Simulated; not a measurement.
# Al₂O₃: Seebeck coefficient of holes by LDA, r²SCAN, PBE and PBEsol

Corundum (Al₂O₃), trigonal, space group R3̄c (No. 167), a = 4.761 Å and c = 12.996 Å. The same cell, computed in the unnamed code with LDA, r²SCAN, PBE and PBEsol; rigid bands, constant relaxation time.

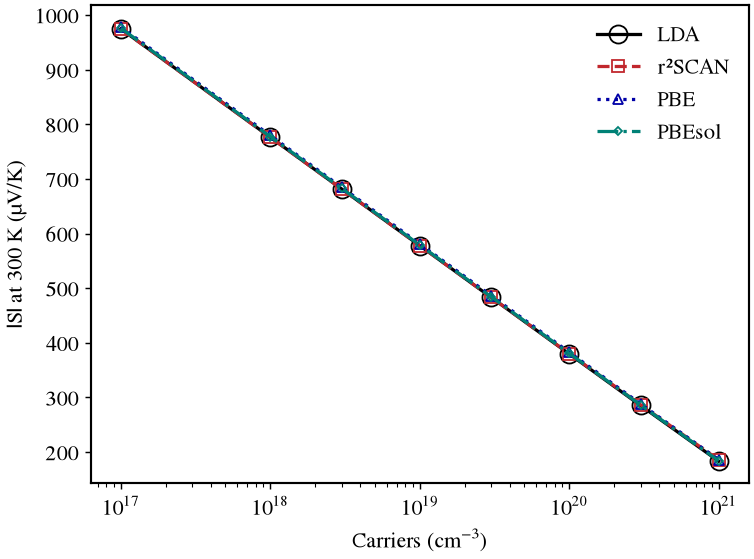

| functional | gap (eV) | |S| at 10²⁰ cm⁻³ (µV/K) |
| --- | --- | --- |
| LDA | 6.18 | 380 |
| r²SCAN | 7.13 | 380 |
| PBE | 6.24 | 383 |
| PBEsol | 6.13 | 381 |

The gap ranges from 6.13 to 7.13 eV, but |S| of holes at 10²⁰ cm⁻³ differs by only 3 µV/K: with one kind of carrier S depends on the shape of its own band edge, not on the gap. A crystal with so wide a gap can hardly be doped like this; the curves show what its bands alone would give.

Wall times in the study that this comes from, which may hold more runs than are used here (Al2O3, 10 atoms), all on 4 threads of Arm Neoverse N1, shared host:

| program | run | level | k-mesh | cutoff | dense mesh | wall time |
| --- | --- | --- | --- | --- | --- | --- |
| unnamed code | SCF | LDA | 6×6×6 | 420 eV | – | 3.1 s |
| unnamed code | relaxation of atoms | LDA | 6×6×6 | 420 eV | – | 10 s |
| unnamed code | SCF, dense-mesh levels and bands, from a saved state | LDA | 6×6×6 | 420 eV | 12×12×12 | 14 s |
| unnamed code | SCF and states at listed k-points, from a saved state | LDA | 6×6×6 | 420 eV | – | 11 s |
| unnamed code | SCF | PBE, spin-orbit | 6×6×6 | 420 eV | – | 20 s |
| unnamed code | SCF, dense-mesh levels and bands, from a saved state | PBE, spin-orbit | 6×6×6 | 420 eV | 12×12×12 | 4 min |
| unnamed code | SCF and states at listed k-points, from a saved state | PBE, spin-orbit | 6×6×6 | 420 eV | – | 2.8 min |
| BoltzTraP2 | BoltzTraP2 interpolation and integration | PBE, spin-orbit | – | – | 12×12×12 | 6.6 s |
| unnamed code | SCF | r2SCAN | 6×6×6 | 500 eV | – | 7.9 s |
| unnamed code | SCF, dense-mesh levels and bands, from a saved state | r2SCAN | 6×6×6 | 500 eV | 12×12×12 | 26 s |
| unnamed code | SCF and states at listed k-points, from a saved state | r2SCAN | 6×6×6 | 500 eV | – | 21 s |
| unnamed code | SCF | PBE | 6×6×6 | 420 eV | – | 3.1 s |
| unnamed code | SCF, dense-mesh levels and bands, from a saved state | PBE | 6×6×6 | 420 eV | 12×12×12 | 14 s |
| unnamed code | SCF and states at listed k-points, from a saved state | PBE | 6×6×6 | 420 eV | – | 11 s |
| unnamed code | SCF | PBEsol | 6×6×6 | 420 eV | – | 3.4 s |
| unnamed code | SCF, dense-mesh levels and bands, from a saved state | PBEsol | 6×6×6 | 420 eV | 12×12×12 | 14 s |
| unnamed code | SCF and states at listed k-points, from a saved state | PBEsol | 6×6×6 | 420 eV | – | 11 s |
